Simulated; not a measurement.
**Run report: YNi5, single-point calculation (part 1 of 2)**

System: YNi5 (6 atoms in the cell).
Method: DFT r2SCAN, scalar-relativistic, plane waves, PAW, spin-polarised.

The structure derives from an entry of the Crystallography Open Database. It belongs to a series of runs on one base structure; here: the database's cell and atoms. Figures and captions count atoms from 1; the log counts them from 0 in places.

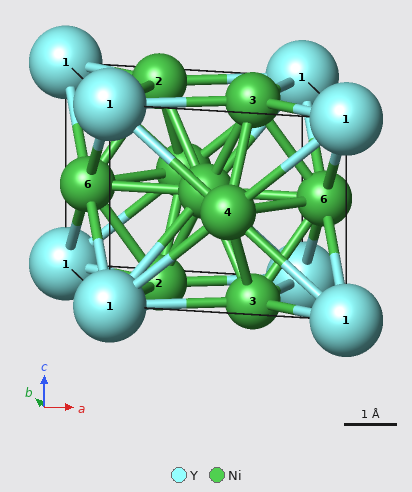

The structure (ball-and-stick view of the cell of the calculation, seen slightly off an axis; atoms are numbered from 1 in the order of the input). An atom can appear more than once, as a periodic image.

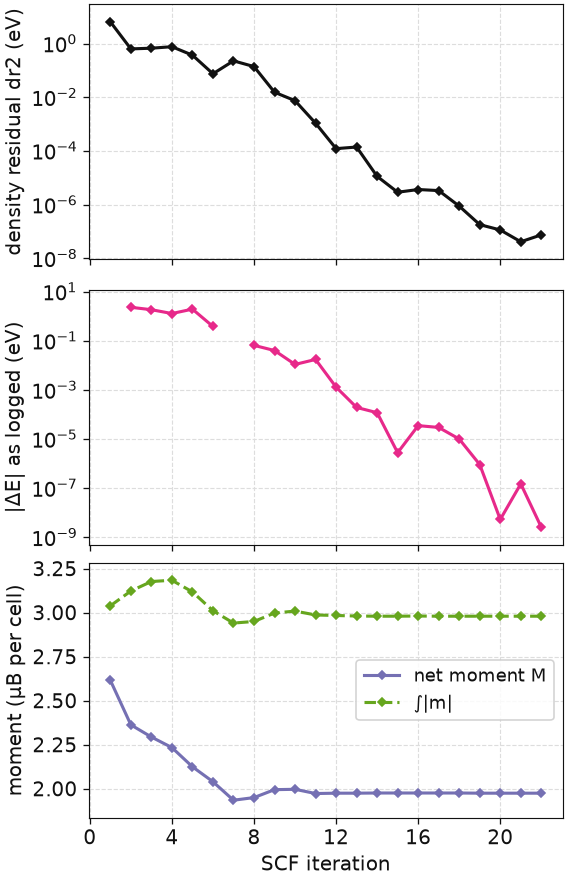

Convergence of the self-consistent field: density residual dr2, size of the energy change and magnetic moment against the SCF iteration. The residual comes down, with one marked jump up, by a factor of about 3, at step 7. The net moment goes from 2.6 to 2.0 μB per cell.

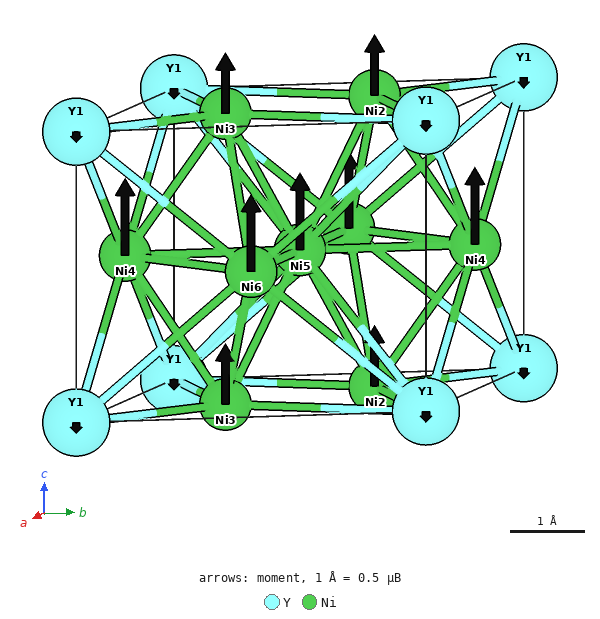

Magnetic moments of the sites as black arrows (ball-and-stick view of the cell of the calculation, seen slightly off an axis; atoms are numbered from 1 in the order of the input); small moments hardly show. The run is collinear, so the axis drawn is arbitrary. Site moments: Ni4, Ni5, Ni6 (0.53 μB); Ni2, Ni3 (0.42 μB); Y1 (−0.08 μB). They are counted near the atoms and needn't add up to the moment of the cell.

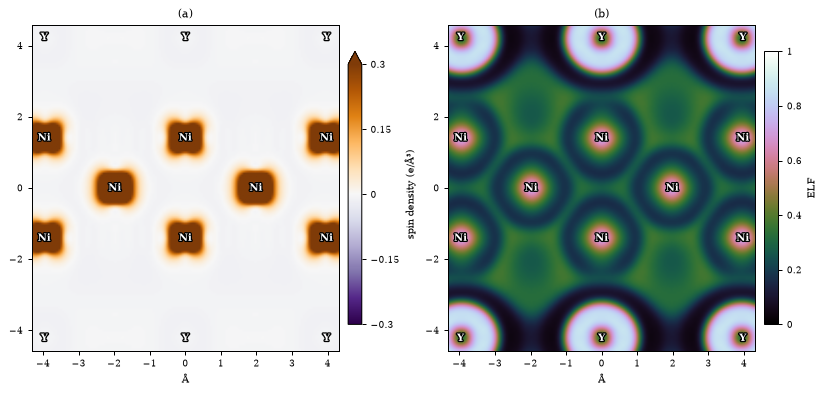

(a) spin density (up minus down); (b) ELF on the (110) plane of the conventional cell. The section cuts through Y and Ni sites. Ni–Ni (2.43 Å): the ELF is about 0.25 at the midpoint (no localised pair between them). Y–Ni (2.82 Å): the ELF is about 0.15 at the midpoint; no localised pair between them. The strong features right at Y and Ni lie inside the PAW spheres (semicore, d or f shells) and say nothing about bonding. The cell of the calculation (6 atoms) carries 2.0 μB net. Core electrons are frozen (PAW), so the fields are smoothed inside the atomic spheres.

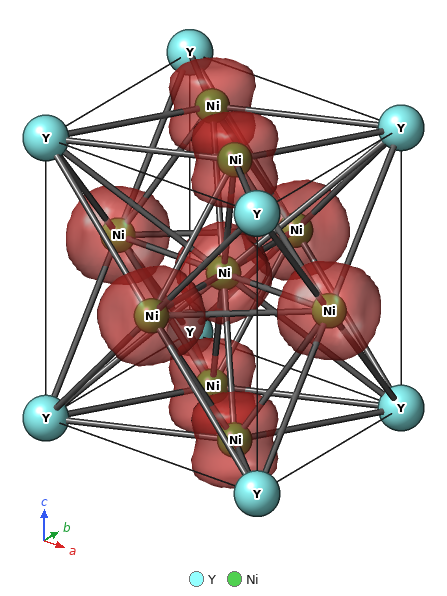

Isosurfaces of the spin density at +0.08 (red) and −0.08 e/Å³ (blue), seen at an oblique angle. Sticks mark near contacts. The outline is the cell set on symmetry axes. The cell of the calculation (6 atoms) carries 2.0 μB net. Only one sign reaches the isovalue.

The input that produced these results follows, with the program's output.

The input
```yaml
crystal:
  lattice:
    - [4.8829991138, 0.0, 0.0]
    - [-2.4414995569, 4.2288012792, 0.0]
    - [0.0, 0.0, 3.967]
  atoms:
    - { symbol: "Y", position: [0.0, 0.0, 0.0] }
    - { symbol: Ni, position: [0.3333333333, 0.6666666667, 0.0], spin: 0.45 }
    - { symbol: Ni, position: [0.6666666667, 0.3333333333, 0.0], spin: 0.45 }
    - { symbol: Ni, position: [0.5, 0.0, 0.5], spin: 0.56 }
    - { symbol: Ni, position: [0.5, 0.5, 0.5], spin: 0.56 }
    - { symbol: Ni, position: [0.0, 0.5, 0.5], spin: 0.56 }
basis:
  ecutwfc: 500
kpoints:
  mp_grid: { grid: [12, 12, 10] }
hamiltonian:
  xc: r2scan
scf:
  occupations: { method: gaussian, width: 0.1 }
output:
  forces: true
  stress: true
  eigenvalues: true
  populations: true
  write_density: true
  write_potential: true
  elf: true
  volumetric_format: npy
magnetization:
  spin_polarized: true
```

Launched with:
```bash
dft run input.yaml --threads 1 --pin off --max-ram 2560MiB --backend cpu --events-out ev --progress --plain --runs-dir out
```

Log
```
Engine: dft, aarch64-unknown-linux-gnu
Pseudopotentials: kind: paw
Pseudopotential: Y, paw, valence charge 11, recommended cutoff 500 eV (meta_gga), Y.paw
Pseudopotential: Ni, paw, valence charge 18, recommended cutoff 500 eV (meta_gga), Ni.paw
Functional definition: r2SCAN
  parameter k0 = 0.174
  parameter k1 = 0.065
  parameter a1 = 4.9479
  exchange = r2scan_x(k0 = k0, k1 = k1, a1 = a1)
  correlation = r2scan_c
Crystal: 6 atoms, lattice volume = 81.916 Å³
Basis set: ecut = 500 eV, 2097 PW (Γ), exchange–correlation on 144×144×120 points (64 copies of the dense FFT grid, shifted against one another)
Bands: 63, of which v1, the nominal top of the filled ones, is band 51 counted from 1 (50 counted from 0)
Symmetry: 24 space group operations
Space group: P6/mmm (ITA 191), of the structure as read, at distance tolerance 4.3e-5 Å
Magnetic group: BNS 191.233 (UNI 1463), of the structure as read, at distance tolerance 4.3e-5 Å
k-points: 114 of 1440
Non-local potential: Y, projectors of the file, l = 0: 3, l = 1: 2, l = 2: 2, l = 3: 1
Non-local potential: Ni, projectors of the file, l = 0: 3, l = 1: 2, l = 2: 3, l = 3: 1
PAW form: soft (Blöchl's): semilocal exchange-correlation on the pseudo side does not see the compensation charge
PAW frozen core: Y, regenerated for the run's functional (the file was generated under x = pbe(κ = 0.804, μ = 0.2195149727645171), c = pbe(β = 0.06672455060314922))
PAW frozen core: Ni, regenerated for the run's functional (the file was generated under x = pbe(κ = 0.804, μ = 0.2195149727645171), c = pbe(β = 0.06672455060314922))
PAW one-centre angular grid: Y, 590 points (default); XC on 160 Gauss nodes
PAW one-centre angular grid: Ni, 590 points (default); XC on 160 Gauss nodes
Initial density: superposition of atomic densities (chi_scale 0.1, normalization cell, long waves kept (reshape's long-wave potential 0.00 eV rms))
Starting moments: Σ|m| = 2.58 μB on 5 of 6 sites
Initial wavefunctions: pseudopotential atomic-orbital guess
Functional: x = r2scan, c = r2scan; τ floored in thin density (d = 2e-4 eV/Å³)
```

The r2SCAN single point behind this (6 atoms in its input) took 7.9 min (wall time) on one thread of Arm Neoverse V1, with a peak memory of 1.3 GiB. The host was shared with other jobs. The program was a development build.
